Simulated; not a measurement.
# Lattice dynamics of BaO (Fm-3m), part 2 of 2

How does BaO (Fm-3m) vibrate, and is this structure a minimum?

DFT PBE, scalar-relativistic, plane waves, PAW.

So far. Step 3 (Tight relaxation): The forces vanish by symmetry and the pressure is 0.006 GPa, within the tolerances set. The cell now holds 21.64 Å³/atom. The relaxed cell has a = 5.573 Å (conventional setting).

The database entry behind the starting cell differs from later determinations by our own check (0.1 to 0.3 % short, probably kX units), so it need not match the best structure at ambient conditions.

## (4) Zone-centre response

The zone centre is the only wavevector solved here; it holds the modes that light can see, as far as symmetry allows. The response to a homogeneous field gives the Born charges and the dielectric tensor.

input.yaml

```yaml
crystal:
  lattice:
    - [0.0, 2.7867247204, 2.7867247204]
    - [2.7867247204, 0.0, 2.7867247204]
    - [2.7867247204, 2.7867247204, 0.0]
  atoms:
    - { symbol: Ba, position: [0.0, 0.0, 0.0] }
    - { symbol: O, position: [0.5, 0.5, 0.5] }
kpoints:
  mp_grid: { grid: [8, 8, 8] }
hamiltonian:
  xc: pbe
scf:
  occupations: { method: fixed }
output:
  eigenvalues: true
phonons:
  method: dfpt
  dielectric: true
  rigid_motions: translations
```

Run with:

```console
$ dft run input.yaml --threads 4 --pin off --max-ram 7168MiB --backend cpu --events-out ev --progress --plain --runs-dir out
```

Numbers of over 12 decimals in the logs are rounded to 6 here.

The log of the run:

```text
[...]
Crystal: 2 atoms, lattice volume = 43.282 Å³
Basis set: ecut = 420 eV, 869 PW (Γ), exchange–correlation on 54×54×54 points (8 copies of the dense FFT grid, shifted against one another)
Bands: 12, of which v1, the nominal top of the filled ones, is band 8 counted from 1 (7 counted from 0)
Symmetry: 48 space group operations
k-points: 59 of 512 (irreducible under 8 space group operations, time reversal used)
[...]
SCF iter   1: F=—  HF=-6519.545989 eV  |F-HF|=—  |Δ(HF+E_count)|=         —  Δρ=5.88e-4  dr2=6.05e-5  ethr=1.77e-3  ⟨swp⟩=5.1  Hψ=4098  notcnv=0  defer=104
[...]
SCF iter  10: F=-6519.546325 eV  HF=-6519.546325 eV  |F-HF|=5.46e-12  |Δ(HF+E_count)|=   1.63e-9  Δρ=5.21e-8  dr2=9.93e-13  ethr=1.00e-12  ⟨swp⟩=8.7  Hψ=6180  notcnv=0
SCF 1 converged in 10 iterations: F = -6519.546325 eV  dr2 = 9.93e-13
[...]
DFPT response loops at Γ: preconditioner auto → none (the input reference at scf.mixing.eps_inf says where Resta's filter doesn't serve); β = 0.50; Broyden in place of MSR1
SCF converged after 10 iterations
Free energy (F): -6519.546325 eV
[...]
Internal energy: -6519.546325 eV  (E = F + TS)
E sigma→0 (E₀):  -6519.546325 eV
Fermi energy:    8.335783 eV
[...]
--- Band table (eV; the first three rows and the last of 59) ---
  k-point 0: bands = [... 4 lower, -2.0342, 7.9371, 7.9371, 7.9371, 11.8532, 13.0896, 13.0896, 13.0896]
  k-point 1: bands = [... 4 lower, -2.0517, 7.6327, 7.7657, 7.7657, 12.4725, 12.8909, 13.3461, 13.3461]
  k-point 2: bands = [... 4 lower, -2.0931, 7.0618, 7.3952, 7.3952, 12.7323, 14.0145, 14.0503, 14.0503]
  k-point 58: bands = [... 4 lower, -2.1106, 7.0589, 8.1341, 8.1341, 12.8757, 12.8757, 15.1451, 17.5658]
--- Phonons (Γ-DFPT): 2 representative perturbations + reference, on 59 of 512 k-points (Σ response iterations 6) ---
  k mesh reduced under 8 symmetry operations, with k and −k counted as one. Each operation leaves every solved perturbation unchanged. A smaller set is not considered because the run solves the response to a homogeneous field
  ASR residual: 4.592e-5 → 0.000e0 eV/Å²; symmetrization residual: 3.824e-8 eV/Å²
  ASR residual per site (eV/Å²): 2.41e-5 4.59e-5
  Γ frequencies (cm⁻¹): 0.00 0.00 0.00 70.98 70.98 70.98
  ε∞ (high-frequency dielectric tensor):
        4.176202    -0.000000     0.000000
        0.000000     4.176202    -0.000000
        0.000000     0.000000     4.176202
  ε⁰ (static dielectric tensor: ions relaxed, cell fixed):
      121.791378     0.000000    -0.000000
        0.000000   121.791378     0.000000
       -0.000000     0.000000   121.791378
  ε⁰ − ε∞ (ionic part):
      117.615176     0.000000    -0.000000
        0.000000   117.615176     0.000000
       -0.000000     0.000000   117.615176
  softest optical mode at Γ: 70.98 cm⁻¹; the repairs (sum rule, projections) moved no ω² at Γ by more than (0.89 cm⁻¹)²
  Born effective charges Z* (e; rows j = field, columns β = displacement):
    site 0:
         2.73295    0.00000   -0.00000
         0.00000    2.73295    0.00000
         0.00000   -0.00000    2.73295
    site 1:
        -2.73295   -0.00000    0.00000
        -0.00000   -2.73295   -0.00000
         0.00000    0.00000   -2.73295
  Z* charge neutrality: 1.005e-5 e pre-enforcement
  k-mesh period / interband length: 31.5 Å / 1.48 Å = 21.30 at k = (0.0000, 0.0000, 0.0000), direct gap 3.916 eV — 14 or more, which is no proof of convergence
  optical modes at Γ without the LO–TO term, one row a degenerate level:
      ω (cm⁻¹)  modes    IR ((D/Å)²/amu)
         70.98      3            36.0756
  optical modes at Γ + LO–TO along q̂ = [1.0000, 0.0000, 0.0000]:
      ω (cm⁻¹)  modes    IR ((D/Å)²/amu)
         70.98      2            24.0504
        383.31      1            12.0252
  optical modes at Γ + LO–TO along q̂ = [0.0000, 1.0000, 0.0000]:
      ω (cm⁻¹)  modes    IR ((D/Å)²/amu)
         70.98      2            24.0504
        383.31      1            12.0252
  optical modes at Γ + LO–TO along q̂ = [0.0000, 0.0000, 1.0000]:
      ω (cm⁻¹)  modes    IR ((D/Å)²/amu)
         70.98      2            24.0504
        383.31      1            12.0252
```

Run time: 3.7 s. Hardware: 4 threads of Arm Neoverse V2, shared host; peak memory 0.43 GiB; 13 s of CPU time.

This step gave:

```yaml
sum_rule_residual_before_enforcement: 4.59e-5 eV/Å²
miss_of_the_charge_sum_rule: 1.00e-5 e
point_group: m-3m
highest_optical_mode_at_the_zone_centre_no_lo_to_term: 70.98 cm⁻¹
lowest_optical_zone_centre_mode: 70.98 cm⁻¹
mean_high_frequency_dielectric_constant: 4.176
largest_born_charge_third_of_the_trace: 2.733 e
mean_static_dielectric_constant: 121.8
top_of_the_zone_centre_spectrum_with_the_field: 383.3 cm⁻¹
```

Without the LO-TO term. Patterns of degenerate modes are one choice out of their space. The modes at Γ (shares of kinetic energy by element, %):

| mode | frequency (cm⁻¹) | symmetry | Ba % | O % |
| --- | --- | --- | --- | --- |
| 1 | 0.0 | acoustic | 90 | 10 |
| 2 | 0.0 | acoustic | 90 | 10 |
| 3 | 0.0 | acoustic | 90 | 10 |
| 4 | 71.0 | T1u | 10 | 90 |
| 5 | 71.0 | T1u | 10 | 90 |
| 6 | 71.0 | T1u | 10 | 90 |

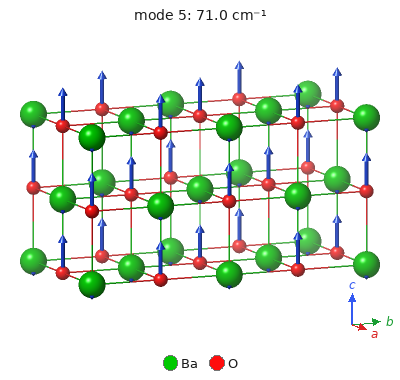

Displacement patterns of mode 5 at Γ; arrows are exaggerated. 1×2×1 conventional cells are drawn. Some periodic images of atoms are drawn too.

Optical modes at the zone centre, without and with the macroscopic field of the longitudinal modes; each column is sorted by frequency, so a row need not hold one and the same mode. Modes with and without the field, by row:

```csv
rank among optical modes,no field (cm⁻¹),"q along (1, 0, 0) (cm⁻¹)"
1,71,71
2,71,71
3,71,383.3
```

Born charge (rows field, columns displacement) (e), principal values of the symmetric part by kind of site:

| atom | atoms with these values | low | middle | high | mean |
| --- | --- | --- | --- | --- | --- |
| Ba1 | 1 | 2.73 | 2.73 | 2.73 | 2.73 |
| O2 | 1 | -2.73 | -2.73 | -2.73 | -2.73 |

In full for O2:

```
-2.73  0.00  0.00
 0.00 -2.73  0.00
 0.00  0.00 -2.73
```

High-frequency dielectric tensor:

```
4.18 0.00 0.00
0.00 4.18 0.00
0.00 0.00 4.18
```

Static dielectric tensor (ions relaxed, fixed cell):

```
121.8   0.0   0.0
  0.0 121.8   0.0
  0.0   0.0 121.8
```

Transverse modes. Infrared lines, with heights relative to the strongest:

```
position (cm⁻¹)  label  relative intensity
             71    T1u                 100
```

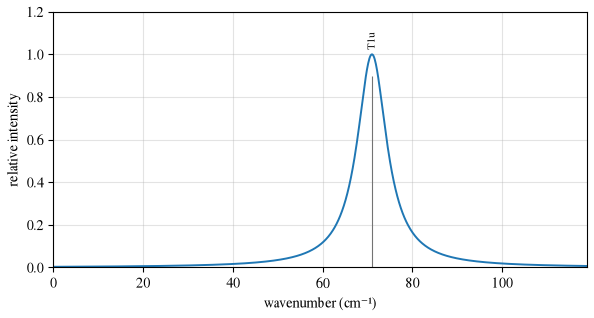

The infrared spectrum, broadened with Lorentzians of width 8 cm⁻¹; bars mark the lines.

Before it was imposed, the acoustic sum rule was missed by 4.6e-5 eV/Å² and the charge sum rule by 1.0e-5 e. Small misses are needed for a sound result but don't prove that mesh and cutoff are converged. The lowest optical mode is real, 71.0 cm⁻¹.

## (5) Results

```yaml
space_group_after_relaxation_within_0p01_a: Fm-3m
volume_per_atom: 21.6 Å³
gap_on_the_k_mesh: 2.10 eV
highest_optical_mode_at_the_zone_centre_no_lo_to_term: 71.0 cm⁻¹
top_of_the_zone_centre_spectrum_with_the_field: 383 cm⁻¹
lowest_optical_zone_centre_mode: 71.0 cm⁻¹
mean_high_frequency_dielectric_constant: 4.18
mean_static_dielectric_constant: 122
largest_born_charge_third_of_the_trace: 2.73 e
imaginary_modes_at_gamma_the_only_wavevector_solved: none
```

In words: The structure is stable against zone-centre distortions, since no mode there is imaginary; other wavevectors were not solved, so zone-boundary instabilities are untested. Without the field, the optical modes at Γ form one degenerate level at 71 cm⁻¹. No dispersion was computed. The highest mode in this list at Γ, 71.0 cm⁻¹, is mostly motion of O (90 % of the kinetic energy). With the macroscopic field of the longitudinal modes the top of the zone-centre spectrum lies at 383 cm⁻¹, against 71 cm⁻¹ without it. Lattice motion raises the mean dielectric constant from 4.176 to 121.8. The strongest infrared line is at 71 cm⁻¹. Spin-orbit coupling is left out, which can matter for the heavy elements here. These are harmonic frequencies at zero temperature: anharmonic shifts, linewidths and thermal expansion are left out.

[Logs are printed without paths, hosts, clocks, repeated set-up lines and the standing remarks that a program may print on its own settings, such as how far it seeks lower states.]

[Hosts, paths, dates, database ids (printed as entryN), source tags and the programs' standing remarks are cut or masked in the printed files.]
